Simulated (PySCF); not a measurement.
# CH3O3Re (SMILES [CH3][Re](=[O])(=[O])=[O]): levels of theory compared

Aim: a comparison of 6 runs (B3LYP/def2-SVP, BHLYP/def2-SVP, CAM-B3LYP/def2-SVP, PBE0/def2-SVP, wB97M-V/def2-SVP, wB97X/def2-SVP) of CH3O3Re. 

Program for the calculation: PySCF 2.14.0.

1 further run of the same task is left out (set aside as unsound or not needed).

**What is known from experiment.**

These values describe the free molecule in the gas phase, mostly as the ¹⁸⁷Re isotopologue.

The antisymmetric Re=O stretch (E) has its band origin at 975.9667 ± 0.0003 cm⁻¹, from a combined fit to microwave, FTIR and CO₂-laser data [1]. A jet-cooled quantum cascade laser spectrum centres the band contour at 976.0 cm⁻¹ [3]. The symmetric stretch (A₁) lies near 1004 cm⁻¹ in room-temperature vapour, a centre given for both rhenium isotopologues together [3].

The ground-state rotational constant B is 3466.9648 ± 0.0004 MHz, from microwave spectroscopy in a neon jet [1]. It falls by 3.53 MHz when the antisymmetric stretch is excited [1]. Microwave spectra cannot determine A for this C₃ᵥ molecule; the combined fit gives 3854.0 ± 1.3 MHz in one of two equivalent parameter sets, the other holding A fixed [1]. A is therefore a weaker test of a computed structure than B.

Harmonic frequencies should lie somewhat above the measured fundamentals, and the equilibrium B differs slightly from the ground-state constant through zero-point motion.

The ground-state quadrupole coupling eQq of ¹⁸⁷Re is 716.540 ± 0.002 MHz in one study [1] and 716.573 ± 0.003 MHz in another [3], a difference negligible for electronic-structure work. For ¹⁸⁵Re it is 757.182 ± 0.002 MHz [1]; the isotopic contrast reflects the nuclear moments, not the electronic field gradient. Converting a computed gradient to eQq brings in the uncertainty of the nuclear moment, which far exceeds the spectroscopic one.

With the antisymmetric stretch excited, the ¹⁸⁷Re coupling is 694.78 ± 0.04 MHz in the combined fit [1], 716 ± 3 MHz from partially resolved hyperfine structure in buffer-gas-cooled molecules [2], and 705 ± 44 MHz from CO₂-laser spectra [3]. The later studies conclude that the coupling barely changes with vibration [2][3], which makes the first value doubtful.

Sources

[1] "High resolution spectroscopy of methyltrioxorhenium: towards the observation of parity violation in chiral molecules" (2010, arXiv:1011.0518)
[2] "High-resolution mid-infrared spectroscopy of buffer-gas-cooled methyltrioxorhenium molecules" (2016, arXiv:1607.08741)
[3] "Characterising molecules for fundamental physics: an accurate spectroscopic model of methyltrioxorhenium derived from new infrared and millimetre-wave measurements" (2016, arXiv:1611.01952)

The runs below aren't set against these values.

**1. The system as given**

The species is CH3O3Re (8 atoms), meant as a singlet with charge 0. SMILES: `[CH3][Re](=[O])(=[O])=[O]`. Geometry: a GFN2-xTB relaxation, a rough one for these elements and not checked as a minimum.

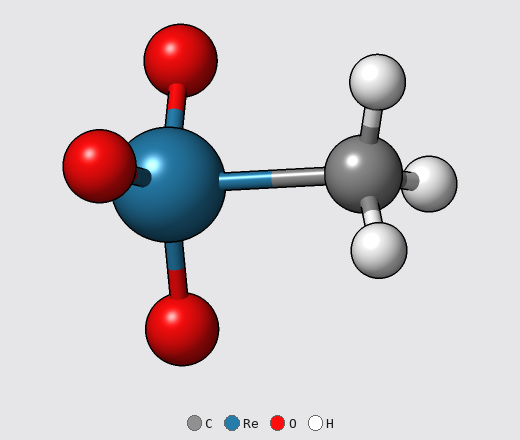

Viewed from a chosen angle; carbon grey, rhenium blue, oxygen red, hydrogen white.

**2. The energy at B3LYP/def2-SVP (core potential) (run 1)**

input.py

```python
# [CH3][Re](=[O])(=[O])=[O]
from pyscf import gto, dft

system = gto.M(
    atom=[
    ('C', (-0.810130, -0.087490, 0.616320)),
    ('Re', (0.927690, 0.099170, -0.705680)),
    ('O', (1.895910, -0.919170, 0.164380)),
    ('O', (0.166550, -0.474210, -2.056370)),
    ('O', (1.097160, 1.732520, -0.512270)),
    ('H', (-1.121660, -1.132270, 0.653790)),
    ('H', (-0.534360, 0.253490, 1.614840)),
    ('H', (-1.621160, 0.527950, 0.225000)),
],
    verbose=3,
    basis='def2-svp',
    max_memory=1860,
    charge=0,
    ecp={'Re': 'def2-svp'},
)

calc0 = dft.RKS(system, xc='b3lyp')
calc0.conv_tol = 1e-10
calc0.grids.level = 5
calc0.kernel()
if not calc0.converged:
    calc0 = calc0.newton().run(calc0.mo_coeff, calc0.mo_occ)

e_tot = calc0.e_tot
print(f'total energy: {e_tot:.8f} hartree')
```

On the command line:

```console
OMP_NUM_THREADS=1 python input.py
```

Log:

```text
converged SCF energy = -343.763966258489
total energy: -343.76396626 hartree
```

Run time: 32 s. Hardware: 1 thread of Intel Xeon at 2.70GHz, shared host; peak memory 0.54 GiB.

**3. A single-point energy at BHLYP/def2-SVP (core potential) (run 2)**

run.py

```python
# [CH3][Re](=[O])(=[O])=[O]
from pyscf import gto, dft

mol = gto.M(
    atom='''
C       -0.810130      -0.087490       0.616320
Re       0.927690       0.099170      -0.705680
O        1.895910      -0.919170       0.164380
O        0.166550      -0.474210      -2.056370
O        1.097160       1.732520      -0.512270
H       -1.121660      -1.132270       0.653790
H       -0.534360       0.253490       1.614840
H       -1.621160       0.527950       0.225000
''',
    ecp={'Re': 'def2-svp'},
    basis='def2-svp',
    charge=0,
    verbose=3,
    max_memory=1860,
)

calc0 = dft.RKS(mol)
calc0.xc = 'bhandhlyp'
calc0.grids.level = 5
calc0.conv_tol = 1e-10
calc0.kernel()
if not calc0.converged:
    calc0 = calc0.newton().run(calc0.mo_coeff, calc0.mo_occ)

energy = calc0.e_tot
print('Final energy', energy)
```

On the command line:

```console
OMP_NUM_THREADS=1 python run.py
```

Log:

```text
converged SCF energy = -343.407804584982
Final energy -343.40780458498233
```

Run time: 29 s. Hardware: 1 thread of Intel Xeon at 2.70GHz, shared host; peak memory 0.54 GiB.

Runs 3 to 5 aren't shown in full; the table further down has their settings and results.

**4. The energy at wB97X/def2-SVP (core potential) (run 6)**

input.py

```python
from pyscf import gto, dft

mol = gto.Mole()
mol.atom = '''
C       -0.810130      -0.087490       0.616320
Re       0.927690       0.099170      -0.705680
O        1.895910      -0.919170       0.164380
O        0.166550      -0.474210      -2.056370
O        1.097160       1.732520      -0.512270
H       -1.121660      -1.132270       0.653790
H       -0.534360       0.253490       1.614840
H       -1.621160       0.527950       0.225000
'''
mol.ecp = {'Re': 'def2-svp'}
mol.verbose = 3
mol.max_memory = 1860
mol.charge = 0
mol.basis = 'def2-svp'
mol.spin = 0
mol.build()

mf = dft.RKS(mol)
mf.xc = 'wb97x'
mf.grids.level = 5
mf.conv_tol = 1e-10
mf.kernel()
if not mf.converged:
    mf = mf.newton().run(mf.mo_coeff, mf.mo_occ)

e_tot = mf.e_tot
print('E(%s) = %.9f' % ('WB97X', e_tot))
```

On the command line:

```console
OMP_NUM_THREADS=1 python input.py
```

Log:

```text
converged SCF energy = -343.664590812163
E(WB97X) = -343.664590812
```

Wall time 44 s (1 thread of Intel Xeon at 2.70GHz, shared host); peak memory 0.54 GiB.

**5. The series**

| run | level | nlc grid | energy (Eh) | dipole moment (D) | HOMO energy (eV) | LUMO energy (eV) | wall time |
| --- | --- | --- | --- | --- | --- | --- | --- |
| 1 | B3LYP/def2-SVP (core potential) | – | -343.763966 | 1.57 | -9.44 | -2.88 | 32 s |
| 2 | BHLYP/def2-SVP (core potential) | – | -343.407805 | 1.65 | -11.40 | -1.65 | 29 s |
| 3 | CAM-B3LYP/def2-SVP (core potential) | – | -343.577412 | 1.55 | -11.20 | -1.48 | 50 s |
| 4 | PBE0/def2-SVP (core potential) | – | -343.436096 | 1.56 | -9.75 | -2.69 | 32 s |
| 5 | wB97M-V/def2-SVP (core potential) | 1 | -343.536707 | 1.51 | -12.19 | -0.39 | 2.9 min |
| 6 | wB97X/def2-SVP (core potential) | – | -343.664591 | 1.47 | -12.23 | -0.42 | 44 s |

**6. Summary of results**

```
            quantity          value
 run 6: total energy  -343.66459 Eh
run 6: dipole moment         1.47 D
  run 6: HOMO energy      -12.23 eV
  run 6: LUMO energy       -0.42 eV
run 6: HOMO–LUMO gap       11.81 eV
```

What this shows: The dipole moment (its size) runs from 1.47 D (wB97X/def2-SVP) to 1.65 D (BHLYP/def2-SVP). The HOMO–LUMO gap runs from 6.56 eV (B3LYP/def2-SVP) to 11.81 eV (wB97X/def2-SVP). Totals of different functionals can't be ranked against each other. All runs together took 6 min, the longest 2.9 min.
